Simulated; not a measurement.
## Run report: Pt2HSe4F, geometry relaxation (part 1 of 3)

- system: Pt2HSe4F (slab, 16 atoms in the cell)
- method: DFT PBE+D3(BJ), scalar-relativistic, plane waves, PAW, no spin polarisation

The structure derives from an entry of the Crystallography Open Database. The input holds or restrains some coordinates. Forces given for the steps count only the free coordinates. It belongs to a series of runs on one base structure; here: 2 HF a cell, tilted, over a top Se site. Figures and captions count atoms from 1; the log counts them from 0 in places.

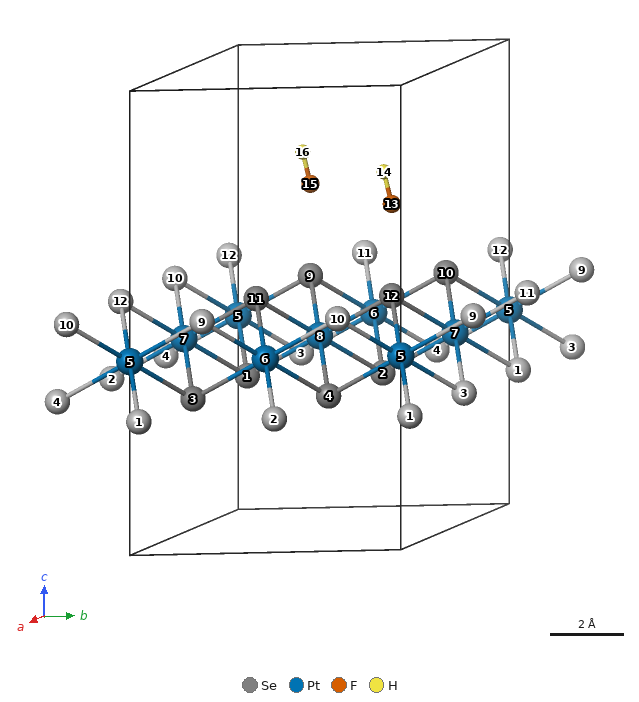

The structure as given in the input (ball-and-stick view of the cell of the calculation, with the vacuum cut short, seen slightly off an axis; neighbours outside the cell are drawn fainter; atoms are numbered from 1 in the order of the input). An atom can appear more than once, as a periodic image.

Input file
```yaml
crystal:
  lattice:
    - [7.5434048785, 0.0, 0.0]
    - [-3.7717024393, 6.5327802559, 0.0]
    - [0.0, 0.0, 21.4645116858]
  atoms:
    - { symbol: Se, position: [0.3333333333, 0.1666666667, 0.3727082226] }
    - { symbol: Se, position: [0.3333333333, 0.6666666667, 0.3727082226] }
    - { symbol: Se, position: [0.8333333333, 0.1666666667, 0.3727082226] }
    - { symbol: Se, position: [0.8333333333, 0.6666666667, 0.3727082226] }
    - { symbol: Pt, position: [0.0, 0.0, 0.4326939051] }
    - { symbol: Pt, position: [0.0, 0.5, 0.4326939051] }
    - { symbol: Pt, position: [0.5, 0.0, 0.4326939051] }
    - { symbol: Pt, position: [0.5, 0.5, 0.4326939051] }
    - { symbol: Se, position: [0.1666666667, 0.3333333333, 0.4926819761] }
    - { symbol: Se, position: [0.1666666667, 0.8333333333, 0.4926819761] }
    - { symbol: Se, position: [0.6666666667, 0.3333333333, 0.4926819761] }
    - { symbol: Se, position: [0.6666666667, 0.8333333333, 0.4926819761] }
    - { symbol: F, position: [0.6666666667, 0.8333333333, 0.6128803779] }
    - { symbol: H, position: [0.6615009448, 0.8019336043, 0.6549824305] }
    - { symbol: F, position: [1.1666666667, 1.3333333333, 0.6128803779] }
    - { symbol: H, position: [1.1718979577, 1.3071409835, 0.6549824305] }
basis:
  ecutwfc: 420
kpoints:
  mp_grid: { grid: [3, 3, 1] }
hamiltonian:
  xc: pbe
  dispersion: d3bj
scf:
  occupations: { method: gaussian, width: 0.1 }
output:
  forces: true
  eigenvalues: true
relax:
  adjacent_minimum: "off"
  f_tol: 0.04
  max_steps: 100
  constraints: [{ sites: [0, 1, 2, 3] }]
efield:
  axis: 3
  dipole_correction: true
  ramp_width: 0.04
```

Run as:
```bash
dft run input.yaml --threads 4 --pin off --max-ram 10240MiB --backend cpu --events-out ev --progress --plain --runs-dir out
```

The program's output
```
Engine: dft, x86_64-unknown-linux-gnu
Pseudopotentials: kind: paw
Pseudopotential: Se, paw, valence charge 16, recommended cutoff 420 eV (normal), Se.paw
Pseudopotential: Pt, paw, valence charge 18, recommended cutoff 420 eV (normal), Pt.paw
Pseudopotential: F, paw, valence charge 7, recommended cutoff 420 eV (normal), F.paw
Pseudopotential: H, paw, valence charge 1, recommended cutoff 420 eV (normal), H.paw
Functional definition: PBE
  parameter kappa = 0.804
  parameter beta = 0.06672455060314922
  exchange = pbe_x(kappa = kappa, mu = beta*pi^2/3)
  correlation = pbe_c(beta = beta)
Crystal: 16 atoms, lattice volume = 1057.758 Å³
Basis set: ecut = 420 eV, 20639 PW (Γ), exchange–correlation on 108×108×288 points (8 copies of the dense FFT grid, shifted against one another)
Bands: 130, of which v1, the nominal top of the filled ones, is band 108 counted from 1 (107 counted from 0)
Symmetry: 1 space group operations
Space group: P1 (ITA 1), of the structure as read, at distance tolerance 1.0e-4 Å
k-points: 5 of 9 (time reversal used)
Non-local potential: Se, projectors of the file, l = 0: 2, l = 1: 2, l = 2: 3, l = 3: 1
Non-local potential: Pt, projectors of the file, l = 0: 3, l = 1: 2, l = 2: 2, l = 3: 1
Non-local potential: F, projectors of the file, l = 0: 2, l = 1: 2, l = 2: 1
Non-local potential: H, projectors of the file, l = 0: 2, l = 1: 1
PAW form: soft (Blöchl's): semilocal exchange-correlation on the pseudo side does not see the compensation charge
PAW one-centre angular grid: Se, 590 points (default); XC on 64 Gauss nodes
PAW one-centre angular grid: Pt, 590 points (default); XC on 64 Gauss nodes
PAW one-centre angular grid: F, 110 points (default); XC on 64 Gauss nodes
PAW one-centre angular grid: H, 110 points (default); XC on 64 Gauss nodes
Initial density: superposition of atomic densities (neutral atoms: chi_scale 0, normalization atom), corrected by the library's trained network
Initial wavefunctions: pseudopotential atomic-orbital guess
Functional: x = pbe(κ = 0.804, μ = 0.2195149727645171), c = pbe(β = 0.06672455060314922)
SCF iter   1: F=—  HF=-95500.899405 eV  |F-HF|=—  |Δ(HF+E_count)|=         —  Δρ=2.02e-3  dr2=2.11e-1  ethr=1.77e-3  p=0.216 e·Å  D=3.69e-2 V/Å  ΔV_dip=-0.79 eV  dr2_dipole=1.07e-1  V_vac-E_F(+/−)=4.01/4.80 eV  ⟨swp⟩=7.4  Hψ=2534  notcnv=0  defer=10
efield: sawtooth ramp at fractional position 0.9938 (placed from the atoms, in the widest stretch of the axis that holds none; the zero of the levels goes with the place), width 0.0400; the density the first Hamiltonian is built on has a dipole p = 0.216 e·Å; the dipole correction subtracts the counter field D = 3.69e-2 V/Å, which shifts the + side's vacuum level by -0.79 eV against the − side's; the planar-averaged density in the ramp window peaks in size at 1.1e-5 e/Å³
preconditioner: auto → Resta (q_TF=auto, 2.094 Å⁻¹)  ε∞=2.6  [insulator: Δε(μ)=1.553 eV  Ē_g=9.135 eV  σ=0.100 eV  W_gap=1.00  n_scr=176 (ndim 8)  ℏωp=11.4 eV  f_vac=0.695  D(μ)=0.00/eV (n_scr^D=0)  ε∞_Penn≈2.6  vacuum switching on, ρ_ref=6.1e-3 e/Å³]
SCF iter   2: F=—  HF=-95500.844813 eV  |F-HF|=—  |Δ(HF+E_count)|=   5.46e-2  Δρ=2.32e-3  dr2=4.02e-1  ethr=9.78e-5  p=0.539 e·Å  D=9.21e-2 V/Å  ΔV_dip=-1.98 eV  dr2_dipole=3.18e-2  V_vac-E_F(+/−)=3.04/5.01 eV  ⟨swp⟩=2.0  Hψ=1004  notcnv=0  defer=66
SCF iter   3: F=—  HF=-95500.817333 eV  |F-HF|=—  |Δ(HF+E_count)|=   2.75e-2  Δρ=1.41e-3  dr2=1.42e-1  ethr=9.78e-5  p=0.489 e·Å  D=8.36e-2 V/Å  ΔV_dip=-1.79 eV  dr2_dipole=5.35e-2  V_vac-E_F(+/−)=3.01/4.81 eV  ⟨swp⟩=2.0  Hψ=765  notcnv=0  defer=66
SCF iter   4: F=—  HF=-95500.801583 eV  |F-HF|=—  |Δ(HF+E_count)|=   1.58e-2  Δρ=6.22e-4  dr2=2.17e-2  ethr=6.58e-5  p=0.588 e·Å  D=1.01e-1 V/Å  ΔV_dip=-2.16 eV  dr2_dipole=8.39e-3  V_vac-E_F(+/−)=2.70/4.86 eV  ⟨swp⟩=2.0  Hψ=613  notcnv=0  defer=66
SCF iter   5: F=—  HF=-95500.801635 eV  |F-HF|=—  |Δ(HF+E_count)|=   5.16e-5  Δρ=3.14e-4  dr2=2.34e-3  ethr=1.01e-5  p=0.647 e·Å  D=1.11e-1 V/Å  ΔV_dip=-2.38 eV  dr2_dipole=2.71e-4  V_vac-E_F(+/−)=2.51/4.89 eV  ⟨swp⟩=2.0  Hψ=958  notcnv=0  defer=66
SCF iter   6: F=—  HF=-95500.801947 eV  |F-HF|=—  |Δ(HF+E_count)|=   3.12e-4  Δρ=7.75e-5  dr2=7.25e-5  ethr=1.08e-6  p=0.662 e·Å  D=1.13e-1 V/Å  ΔV_dip=-2.43 eV  dr2_dipole=2.68e-7  V_vac-E_F(+/−)=2.46/4.89 eV  ⟨swp⟩=2.0  Hψ=778  notcnv=0  defer=66
SCF iter   7: F=—  HF=-95500.802110 eV  |F-HF|=—  |Δ(HF+E_count)|=   1.63e-4  Δρ=3.15e-5  dr2=1.38e-5  ethr=1.85e-8  p=0.663 e·Å  D=1.13e-1 V/Å  ΔV_dip=-2.43 eV  dr2_dipole=9.44e-7  V_vac-E_F(+/−)=2.45/4.89 eV  ⟨swp⟩=14.8  Hψ=3028  notcnv=0
SCF iter   8: F=-95500.802110 eV  HF=-95500.802114 eV  |F-HF|=4.01e-6  |Δ(HF+E_count)|=   4.62e-6  Δρ=1.98e-5  dr2=6.33e-6  ethr=6.38e-9  p=0.663 e·Å  D=1.13e-1 V/Å  ΔV_dip=-2.44 eV  dr2_dipole=9.94e-8  V_vac-E_F(+/−)=2.45/4.89 eV  ⟨swp⟩=8.4  Hψ=2405  notcnv=0
SCF 1 converged in 8 iterations: F = -95500.802110 eV  dr2 = 6.33e-6
  greatest PAW one-centre occupation: 1.000 electrons in one spin orbital (limit 2), on the Pt atom at site 7 (counted from 0), in its partial waves of l = 0
relax step   1: F+E_penalty+E_count = -95500.80211037 eV  Δ(F+E_penalty+E_count) = +0.000e0 eV  max|allowed force component| = 8.904e-1 eV/Å  Δτ_max = 0.0000 Å  (8 SCF iters, dr2 threshold 4.00e-5 eV, accepted)
Initial density: handed on by an earlier stage of this run
Initial wavefunctions: those handed on with the density
iter 1 solved again at ethr=2.54e-4 eV; its pass at ethr=3.10e-3 eV (dr2=5.49e-1 eV) is discarded
SCF iter   1: F=—  HF=-95501.108129 eV  |F-HF|=—  |Δ(HF+E_count)|=         —  Δρ=1.69e-2  dr2=5.46e-1  ethr=2.54e-4  p=0.663 e·Å  D=1.13e-1 V/Å  ΔV_dip=-2.44 eV  dr2_dipole=6.56e-3  V_vac-E_F(+/−)=2.41/4.85 eV  ⟨swp⟩=1.2  Hψ=2231  notcnv=0  defer=63
efield: sawtooth ramp at fractional position 0.9938 (handed on by an earlier solve), width 0.0400; the density the first Hamiltonian is built on has a dipole p = 0.663 e·Å; the dipole correction subtracts the counter field D = 1.13e-1 V/Å, which shifts the + side's vacuum level by -2.44 eV against the − side's; the planar-averaged density in the ramp window peaks in size at 6.4e-6 e/Å³
preconditioner: auto → Resta (q_TF=auto, 2.094 Å⁻¹)  ε∞=2.6  [insulator: Δε(μ)=1.534 eV  Ē_g=8.976 eV  σ=0.100 eV  W_gap=1.00  n_scr=176 (ndim 8)  ℏωp=11.4 eV  f_vac=0.693  D(μ)=0.00/eV (n_scr^D=0)  ε∞_Penn≈2.6  vacuum switching on, ρ_ref=5.8e-3 e/Å³]
SCF iter   2: F=—  HF=-95501.067557 eV  |F-HF|=—  |Δ(HF+E_count)|=   4.06e-2  Δρ=7.93e-3  dr2=1.30e-1  ethr=2.53e-4  p=0.601 e·Å  D=1.03e-1 V/Å  ΔV_dip=-2.21 eV  dr2_dipole=2.28e-3  V_vac-E_F(+/−)=2.62/4.82 eV  ⟨swp⟩=2.0  Hψ=836  notcnv=0  defer=63
SCF iter   3: F=—  HF=-95501.117435 eV  |F-HF|=—  |Δ(HF+E_count)|=   4.99e-2  Δρ=2.42e-3  dr2=3.89e-1  ethr=6.03e-5  p=0.694 e·Å  D=1.19e-1 V/Å  ΔV_dip=-2.55 eV  dr2_dipole=7.23e-2  V_vac-E_F(+/−)=2.42/4.97 eV  ⟨swp⟩=2.0  Hψ=1051  notcnv=0  defer=66  recentre
SCF iter   4: F=—  HF=-95501.076798 eV  |F-HF|=—  |Δ(HF+E_count)|=   4.06e-2  Δρ=6.41e-4  dr2=4.59e-3  ethr=6.03e-5  p=0.614 e·Å  D=1.05e-1 V/Å  ΔV_dip=-2.25 eV  dr2_dipole=7.56e-4  V_vac-E_F(+/−)=2.59/4.84 eV  ⟨swp⟩=2.0  Hψ=762  notcnv=0  defer=66
SCF iter   5: F=—  HF=-95501.077621 eV  |F-HF|=—  |Δ(HF+E_count)|=   8.23e-4  Δρ=3.54e-4  dr2=2.26e-3  ethr=2.12e-6  p=0.636 e·Å  D=1.09e-1 V/Å  ΔV_dip=-2.34 eV  dr2_dipole=3.97e-5  V_vac-E_F(+/−)=2.52/4.86 eV  ⟨swp⟩=2.0  Hψ=960  notcnv=0  defer=66
SCF iter   6: F=—  HF=-95501.077478 eV  |F-HF|=—  |Δ(HF+E_count)|=   1.43e-4  Δρ=8.42e-5  dr2=6.30e-5  ethr=1.05e-6  p=0.641 e·Å  D=1.10e-1 V/Å  ΔV_dip=-2.35 eV  dr2_dipole=7.82e-8  V_vac-E_F(+/−)=2.50/4.85 eV  ⟨swp⟩=2.0  Hψ=794  notcnv=0  defer=66
SCF iter   7: F=—  HF=-95501.077592 eV  |F-HF|=—  |Δ(HF+E_count)|=   1.14e-4  Δρ=4.36e-5  dr2=1.58e-5  ethr=2.29e-8  p=0.642 e·Å  D=1.10e-1 V/Å  ΔV_dip=-2.36 eV  dr2_dipole=2.56e-7  V_vac-E_F(+/−)=2.49/4.85 eV  ⟨swp⟩=14.6  Hψ=2818  notcnv=0
SCF iter   8: F=-95501.077610 eV  HF=-95501.077613 eV  |F-HF|=3.11e-6  |Δ(HF+E_count)|=   2.15e-5  Δρ=2.12e-5  dr2=6.78e-6  ethr=7.31e-9  p=0.642 e·Å  D=1.10e-1 V/Å  ΔV_dip=-2.36 eV  dr2_dipole=5.92e-8  V_vac-E_F(+/−)=2.49/4.85 eV  ⟨swp⟩=7.4  Hψ=2514  notcnv=0
SCF 2 converged in 8 iterations: F = -95501.077610 eV  dr2 = 6.78e-6
  greatest PAW one-centre occupation: 1.000 electrons in one spin orbital (limit 2), on the Pt atom at site 4 (counted from 0), in its partial waves of l = 0
relax step   2: F+E_penalty+E_count = -95501.07761016 eV  Δ(F+E_penalty+E_count) = -2.755e-1 eV  max|allowed force component| = 4.049e-1 eV/Å  Δτ_max = 0.1948 Å  (8 SCF iters, dr2 threshold 4.96e-5 eV, accepted)
[... from here on the SCF iterations and repeated set-up lines of each step are left out, up to the last step ...]
SCF 3 converged in 8 iterations: F = -95501.201632 eV  dr2 = 7.33e-7
relax step   3: F+E_penalty+E_count = -95501.20163218 eV  Δ(F+E_penalty+E_count) = -1.240e-1 eV  max|allowed force component| = 1.205e0 eV/Å  Δτ_max = 0.1950 Å  (8 SCF iters, dr2 threshold 1.02e-5 eV, accepted)
SCF 4 converged in 7 iterations: F = -95501.207010 eV  dr2 = 4.49e-6
relax step   4: F+E_penalty+E_count = -95501.20701004 eV  Δ(F+E_penalty+E_count) = -5.378e-3 eV  max|allowed force component| = 2.068e0 eV/Å  Δτ_max = 0.1929 Å  (7 SCF iters, dr2 threshold 1.00e-4 eV, accepted)
SCF 5 converged in 7 iterations: F = -95501.400159 eV  dr2 = 8.16e-6
relax step   5: F+E_penalty+E_count = -95501.40015892 eV  Δ(F+E_penalty+E_count) = -1.931e-1 eV  max|allowed force component| = 9.119e-1 eV/Å  Δτ_max = 0.2000 Å  (7 SCF iters, dr2 threshold 1.00e-4 eV, accepted)
SCF 6 converged in 7 iterations: F = -95501.524118 eV  dr2 = 3.06e-6
relax step   6: F+E_penalty+E_count = -95501.52411808 eV  Δ(F+E_penalty+E_count) = -1.240e-1 eV  max|allowed force component| = 3.420e-1 eV/Å  Δτ_max = 0.2000 Å  (7 SCF iters, dr2 threshold 1.00e-4 eV, accepted)
SCF 7 converged in 8 iterations: F = -95501.563832 eV  dr2 = 5.46e-7
relax step   7: F+E_penalty+E_count = -95501.56383182 eV  Δ(F+E_penalty+E_count) = -3.971e-2 eV  max|allowed force component| = 6.315e-1 eV/Å  Δτ_max = 0.2000 Å  (8 SCF iters, dr2 threshold 1.64e-5 eV, accepted)
SCF 8 converged in 7 iterations: F = -95501.614218 eV  dr2 = 1.17e-5
relax step   8: F+E_penalty+E_count = -95501.61421830 eV  Δ(F+E_penalty+E_count) = -5.039e-2 eV  max|allowed force component| = 1.851e-1 eV/Å  Δτ_max = 0.2000 Å  (7 SCF iters, dr2 threshold 5.61e-5 eV, accepted)
SCF 9 converged in 5 iterations: F = -95501.614443 eV  dr2 = 1.77e-6
relax step   9: F+E_penalty+E_count = -95501.61444290 eV  Δ(F+E_penalty+E_count) = -2.246e-4 eV  max|allowed force component| = 1.841e-1 eV/Å  Δτ_max = 0.0034 Å  (5 SCF iters, dr2 threshold 2.94e-6 eV, accepted)
SCF 10 converged in 8 iterations: F = -95501.449320 eV  dr2 = 1.01e-6
relax step  10: F+E_penalty+E_count = -95501.44931981 eV  Δ(F+E_penalty+E_count) = +1.651e-1 eV  max|allowed force component| = 2.182e0 eV/Å  Δτ_max = 0.1939 Å  (8 SCF iters, dr2 threshold 2.91e-6 eV, rejected (line search))
SCF 11 converged in 10 iterations: F = -95501.622703 eV  dr2 = 3.49e-8
relax step  11: F+E_penalty+E_count = -95501.62270323 eV  Δ(F+E_penalty+E_count) = -8.260e-3 eV  max|allowed force component| = 1.020e-1 eV/Å  Δτ_max = 0.0969 Å  (10 SCF iters, accepted)
SCF 12 converged in 7 iterations: F = -95501.630161 eV  dr2 = 1.98e-6
relax step  12: F+E_penalty+E_count = -95501.63016139 eV  Δ(F+E_penalty+E_count) = -7.458e-3 eV  max|allowed force component| = 1.505e-1 eV/Å  Δτ_max = 0.0990 Å  (7 SCF iters, dr2 threshold 3.20e-6 eV, accepted)
SCF 13 converged in 8 iterations: F = -95501.645133 eV  dr2 = 1.20e-6
relax step  13: F+E_penalty+E_count = -95501.64513312 eV  Δ(F+E_penalty+E_count) = -1.497e-2 eV  max|allowed force component| = 2.991e-1 eV/Å  Δτ_max = 0.1461 Å  (8 SCF iters, dr2 threshold 6.96e-6 eV, accepted)
SCF 14 converged in 7 iterations: F = -95501.672113 eV  dr2 = 1.68e-5
relax step  14: F+E_penalty+E_count = -95501.67211327 eV  Δ(F+E_penalty+E_count) = -2.698e-2 eV  max|allowed force component| = 5.170e-1 eV/Å  Δτ_max = 0.1951 Å  (7 SCF iters, dr2 threshold 8.95e-5 eV, accepted)
SCF 15 converged in 6 iterations: F = -95501.694244 eV  dr2 = 2.97e-5
relax step  15: F+E_penalty+E_count = -95501.69424386 eV  Δ(F+E_penalty+E_count) = -2.213e-2 eV  max|allowed force component| = 7.772e-1 eV/Å  Δτ_max = 0.1921 Å  (6 SCF iters, dr2 threshold 1.00e-4 eV, accepted)
SCF 16 converged in 6 iterations: F = -95501.718261 eV  dr2 = 1.49e-5
relax step  16: F+E_penalty+E_count = -95501.71826053 eV  Δ(F+E_penalty+E_count) = -2.402e-2 eV  max|allowed force component| = 8.631e-1 eV/Å  Δτ_max = 0.1930 Å  (6 SCF iters, dr2 threshold 1.00e-4 eV, accepted)
SCF 17 converged in 6 iterations: F = -95501.750240 eV  dr2 = 2.62e-5
relax step  17: F+E_penalty+E_count = -95501.75023950 eV  Δ(F+E_penalty+E_count) = -3.198e-2 eV  max|allowed force component| = 6.042e-1 eV/Å  Δτ_max = 0.1941 Å  (6 SCF iters, dr2 threshold 1.00e-4 eV, accepted)
SCF 18 converged in 6 iterations: F = -95501.780002 eV  dr2 = 2.86e-5
relax step  18: F+E_penalty+E_count = -95501.78000163 eV  Δ(F+E_penalty+E_count) = -2.976e-2 eV  max|allowed force component| = 5.121e-1 eV/Å  Δτ_max = 0.1907 Å  (6 SCF iters, dr2 threshold 1.00e-4 eV, accepted)
SCF 19 converged in 6 iterations: F = -95501.808186 eV  dr2 = 7.41e-5
relax step  19: F+E_penalty+E_count = -95501.80818632 eV  Δ(F+E_penalty+E_count) = -2.818e-2 eV  max|allowed force component| = 3.268e-1 eV/Å  Δτ_max = 0.1952 Å  (6 SCF iters, dr2 threshold 1.00e-4 eV, accepted)
SCF 20 converged in 7 iterations: F = -95501.826508 eV  dr2 = 6.79e-6
relax step  20: F+E_penalty+E_count = -95501.82650785 eV  Δ(F+E_penalty+E_count) = -1.832e-2 eV  max|allowed force component| = 4.239e-1 eV/Å  Δτ_max = 0.1951 Å  (7 SCF iters, dr2 threshold 4.35e-5 eV, accepted)
SCF 21 converged in 6 iterations: F = -95501.835962 eV  dr2 = 2.61e-5
relax step  21: F+E_penalty+E_count = -95501.83596205 eV  Δ(F+E_penalty+E_count) = -9.454e-3 eV  max|allowed force component| = 4.679e-2 eV/Å  Δτ_max = 0.0893 Å  (6 SCF iters, dr2 threshold 7.32e-5 eV, accepted)
SCF 22 converged in 6 iterations: F = -95501.835979 eV  dr2 = 6.74e-9
```

Time and hardware: the PBE+D3(BJ) relaxation behind this (16 atoms in its input) needed 5 min on 4 threads of AMD EPYC 9R45 (Zen 5), with a peak memory of 3.1 GiB. The host was shared, and the program was a development build.
